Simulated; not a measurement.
## Single-point calculation of CaAlSiH

CaAlSiH (P1, 4 atoms in the cell), computed with DFT LDA, scalar-relativistic, plane waves, PAW, no spin polarisation.

The structure derives from a Materials Project entry. Figures and captions count atoms from 1; the log counts them from 0 in places.

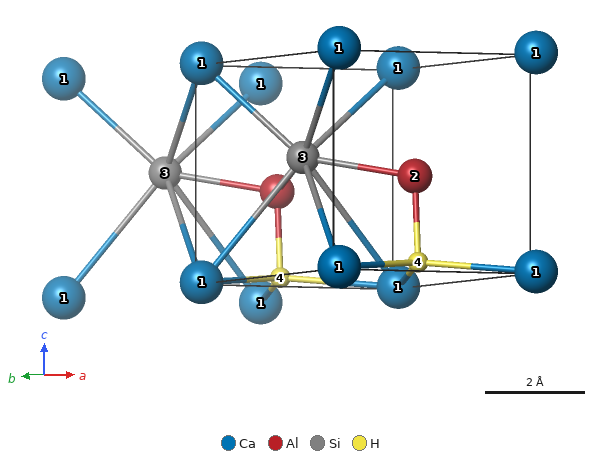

The input geometry (ball-and-stick view of the cell of the calculation, set on other vectors, repeated 1 × 2 × 1, seen at an oblique angle; atoms are numbered from 1 in the order of the input).

## Key numbers

```csv
quantity,value
outcome,converged
space group (tolerance 0.01 Å),P1 (1)
electrons treated,18
free energy,−2911.4425 eV
Fermi energy,7.465 eV
gap on the k-point mesh,0.14 eV
pressure,1.08 GPa
largest force (length of the vector),0.957 eV/Å
hardware,"1 thread of Intel Xeon (Granite Rapids), 32 GiB of memory available, shared host"
wall time,22 s
peak memory,0.73 GiB
```

## Input
```yaml
crystal:
  lattice:
    - [4.0895539121, 0.0, 0.0]
    - [-2.0447769561, 3.541657578, 0.0]
    - [0.0, 0.0, 4.457577863]
  atoms:
    - { symbol: Ca, position: [0.9582595061, 0.0, 0.0070869358] }
    - { symbol: Al, position: [0.6957249287, 0.3333333333, 0.4641972688] }
    - { symbol: Si, position: [0.3647689953, 0.6666666667, 0.5658519479] }
    - { symbol: H, position: [0.672587631, 0.3333333333, 0.0695638475] }
basis:
  ecutwfc: 520.0
kpoints:
  mp_grid: { grid: [9, 9, 8] }
hamiltonian:
  xc: lda
scf:
  occupations: { method: gaussian, width: 0.03 }
output:
  forces: true
  stress: true
  eigenvalues: true
  write_density: true
  write_potential: true
  elf: true
  volumetric_format: npy
```

Run as:
```bash
dft run input.yaml --threads 1 --pin off --max-ram 2048MiB --backend cpu --events-out ev --progress --plain --runs-dir out
```

## What the program printed
```
Engine: dft, x86_64-unknown-linux-gnu
Pseudopotentials: kind: paw
Pseudopotential: Ca, paw, valence charge 10, recommended cutoff 420 eV (normal), Ca.paw
Pseudopotential: Al, paw, valence charge 3, recommended cutoff 420 eV (normal), Al.paw
Pseudopotential: Si, paw, valence charge 4, recommended cutoff 420 eV (normal), Si.paw
Pseudopotential: H, paw, valence charge 1, recommended cutoff 420 eV (normal), H.paw
Functional definition: SPW92
  exchange = slater_x
  correlation = pw_c
Crystal: 4 atoms, lattice volume = 64.563 Å³
Basis set: ecut = 520 eV, 1727 PW (Γ)
Bands: 13, of which v1, the nominal top of the filled ones, is band 9 counted from 1 (8 counted from 0)
Symmetry: 1 space group operations
Space group: P1 (ITA 1), of the structure as read, at distance tolerance 4.0e-5 Å
k-points: 325 of 648 (time reversal used)
Non-local potential: Ca, projectors of the file, l = 0: 3, l = 1: 2, l = 2: 2
Non-local potential: Al, projectors of the file, l = 0: 2, l = 1: 2, l = 2: 1
Non-local potential: Si, projectors of the file, l = 0: 2, l = 1: 2, l = 2: 2
Non-local potential: H, projectors of the file, l = 0: 2, l = 1: 1
PAW form: soft (Blöchl's): semilocal exchange-correlation on the pseudo side does not see the compensation charge
PAW frozen core: Ca, regenerated for the run's functional, and the local potential with it (the file was generated under x = pbe(κ = 0.804, μ = 0.2195149727645171), c = pbe(β = 0.06672455060314922))
PAW frozen core: Al, regenerated for the run's functional, and the local potential with it (the file was generated under x = pbe(κ = 0.804, μ = 0.2195149727645171), c = pbe(β = 0.06672455060314922))
PAW frozen core: Si, regenerated for the run's functional, and the local potential with it (the file was generated under x = pbe(κ = 0.804, μ = 0.2195149727645171), c = pbe(β = 0.06672455060314922))
PAW one-centre angular grid: Ca, 110 points (default); XC on 64 Gauss nodes
PAW one-centre angular grid: Al, 110 points (default); XC on 64 Gauss nodes
PAW one-centre angular grid: Si, 110 points (default); XC on 64 Gauss nodes
PAW one-centre angular grid: H, 110 points (default); XC on 64 Gauss nodes
Initial density: superposition of atomic densities (neutral atoms: chi_scale 0, normalization atom), corrected by the library's trained network
Initial wavefunctions: pseudopotential atomic-orbital guess
Functional: x = slater, c = lda
SCF iter   1: F=—  HF=-2911.449125 eV  |F-HF|=—  |Δ(HF+E_count)|=         —  Δρ=6.68e-3  dr2=2.08e-2  ethr=1.77e-3  ⟨swp⟩=7.3  Hψ=31370  notcnv=0
preconditioner: auto → none  [insulator: Δε(μ)=0.087 eV  Ē_g=6.921 eV  σ=0.030 eV  W_gap=0.96  n_scr=8 (ndim 8)  ℏωp=14.6 eV  f_vac=0.000  D(μ)=0.02/eV (n_scr^D=0)  ε∞_Penn≈5.5]
SCF iter   2: F=—  HF=-2911.443139 eV  |F-HF|=—  |Δ(HF+E_count)|=   5.99e-3  Δρ=2.60e-3  dr2=3.01e-3  ethr=1.16e-4  ⟨swp⟩=2.4  Hψ=9105  notcnv=0
SCF iter   3: F=—  HF=-2911.442637 eV  |F-HF|=—  |Δ(HF+E_count)|=   5.03e-4  Δρ=6.34e-4  dr2=4.67e-4  ethr=1.67e-5  ⟨swp⟩=2.0  Hψ=6454  notcnv=0
SCF iter   4: F=—  HF=-2911.442482 eV  |F-HF|=—  |Δ(HF+E_count)|=   1.55e-4  Δρ=2.27e-4  dr2=1.69e-5  ethr=2.60e-6  ⟨swp⟩=2.4  Hψ=6185  notcnv=0
SCF iter   5: F=—  HF=-2911.442481 eV  |F-HF|=—  |Δ(HF+E_count)|=   9.86e-7  Δρ=3.28e-5  dr2=9.05e-7  ethr=9.39e-8  ⟨swp⟩=2.0  Hψ=5864  notcnv=0
SCF iter   6: F=-2911.442481 eV  HF=-2911.442481 eV  |F-HF|=2.50e-8  |Δ(HF+E_count)|=   2.05e-7  Δρ=6.81e-6  dr2=4.14e-8  ethr=5.56e-10  ⟨swp⟩=9.1  Hψ=31650  notcnv=0
SCF 1 converged in 6 iterations: F = -2911.442481 eV  dr2 = 4.14e-8
  greatest PAW one-centre occupation: 0.996 electrons in one spin orbital (limit 2), on the Ca atom at site 0 (counted from 0), in its partial waves of l = 0
```

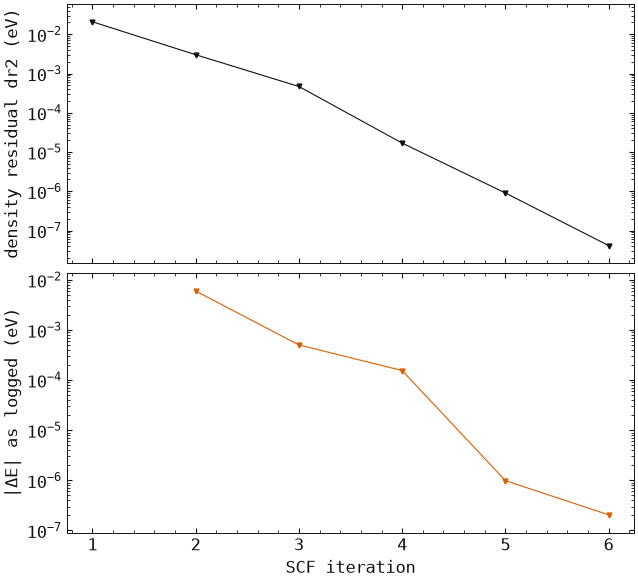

Convergence of the self-consistent field: density residual dr2 and size of the energy change against the SCF iteration. The residual falls at every step.

```
SCF converged after 6 iterations
Free energy (F): -2911.442481 eV
Harris-Foulkes:  -2911.442481 eV  (|F-HF|=2.50e-8)
Internal energy: -2911.442481 eV  (E = F + TS)
E sigma→0 (E₀):  -2911.442481 eV
Entropy (-TS):   -0.000000 eV (-0.000 meV/atom)
Fermi energy:    7.465246 eV
--- Per-component energies (eV) ---
  E_band       = -122.350493
  E_kinetic    = 357.057839
  E_local      = -808.371482  (includes V_loc(G=0)·N_el)
  E_nonlocal   = 107.236067
  E_hartree    = 277.653788
  E_xc         = -239.649744
  E_vxc        = -259.810062  (∫ρ·V_xc dr)
  E_paw        = -1746.572008  (= ΣΔE_a)
  E_vpaw       = -73.768249  (= ΣTr[D̂ρ^β])
  E_aug_tail   = -0.000289  (compensation charges beyond the density's cutoff)
  E_ewald      = -859.219864
  E_core_change = 0.423213  (= ΣΔE_core)
  E_smearing   = -0.000000  (= −TS)
  E_closure    = -0.000000  (closes the sum)
  Σ components = -2911.442481   (vs F -2911.442481, Δ=0.00e0)
--- Forces (eV/Å), atoms counted from 1 ---
  atom   1  Ca     0.95345360    -0.08390103     0.01334625
  atom   2  Al    -0.42294769     0.10769518     0.01146054
  atom   3  Si    -0.49364938    -0.08696173    -0.07771085
  atom   4  H     -0.03681899     0.06317818     0.05292438
  max |Σ_I F_I| component: 3.75e-5 eV/Å
--- Stress (GPa, compression-positive) ---
        1.438919      -1.884839       0.117367
       -1.884839       0.429913       0.617301
        0.117366       0.617301       1.359373
  P = ⅓ Tr σ = 1.0761 GPa (10.761 kbar)
--- Band table (eV; the first three rows and the last of 325) ---
  k-point 0: bands = ["-33.0845", "-14.4438", "-14.3369", "-14.3170", "-2.8932", "2.9773", "5.5841", "6.2522", "6.3251", "8.5209", "9.6997", "10.0414", "10.7898"]
  k-point 1: bands = ["-33.0843", "-14.4497", "-14.3365", "-14.3166", "-2.7998", "2.5553", "5.9261", "6.3158", "6.3871", "8.6512", "9.3972", "9.6021", "11.0678"]
  k-point 2: bands = ["-33.0839", "-14.4637", "-14.3355", "-14.3156", "-2.5440", "1.7372", "6.4270", "6.4764", "6.6693", "8.8575", "8.9859", "9.3263", "10.4375"]
  k-point 324: bands = ["-33.0782", "-14.4344", "-14.4130", "-14.3553", "-1.1785", "1.1326", "3.8432", "4.8896", "6.4168", "8.4275", "9.3302", "10.1292", "10.8813"]
```

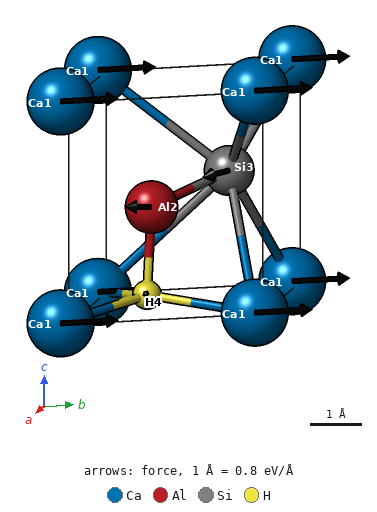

Forces on the atoms as black arrows (ball-and-stick view of the cell of the calculation, set on other vectors, seen slightly off an axis; atoms are numbered from 1 in the order of the input). The largest act on Ca1 (0.96 eV/Å); Si3 (0.51 eV/Å); Al2 (0.44 eV/Å). The geometry is not a stationary point of this energy.

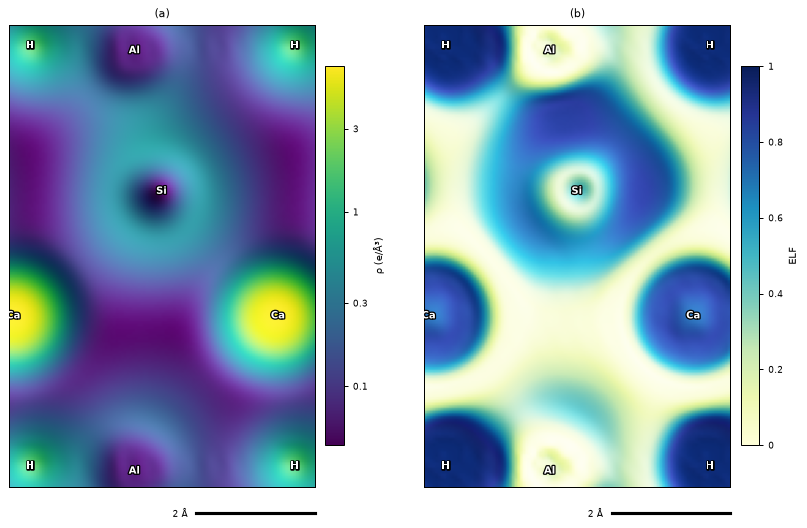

(a) valence electron density; (b) ELF on the (110) plane of the conventional cell. The section cuts through Ca, Al, Si and H sites. Al–H (1.76 Å): ρ is about 0.35 e/Å³ halfway; the ELF climbs to about 1 towards the hydrogen, as it does in any bond to H. Al–Si (2.41 Å): the density is about 0.43 e/Å³ at the midpoint; the ELF peaks at about 0.90 between the atoms, which marks localised, shared-pair bonding. Ca–Si (2.88 Å): ρ is about 0.19 e/Å³ halfway; the ELF is about 0.35 at the midpoint. Ca–H (2.55 Å): ρ at the midpoint is about 0.11 e/Å³, with its minimum of 0.1 e/Å³ about 1.4 Å from Ca; the ELF climbs to about 1 towards the hydrogen. Away from the nuclei the density in this plane falls to 0.05 e/Å³ at its lowest. The strong features right at Ca lie inside the PAW spheres (semicore, d or f shells) and say nothing about bonding. Core electrons are frozen (PAW), so the fields are smoothed inside the atomic spheres.

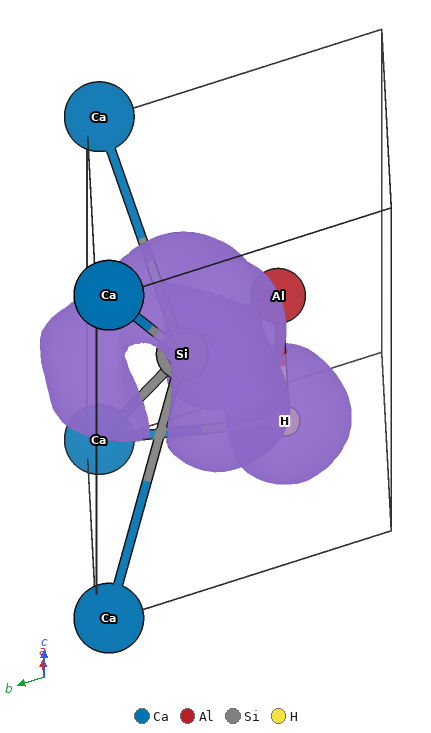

Isosurface of the electron localisation function at 0.75 (purple), seen at an oblique angle. Only the valence region is drawn (cores and ρ < 0.01 e/Å³ removed). Sticks mark near contacts. The outline is the cell set on symmetry axes. Along the contacts the grid gives the following. Al–H (1.76 Å): the ELF climbs to about 1 towards the hydrogen. Ca–H (2.21 Å): the ELF climbs to about 1 towards the hydrogen.
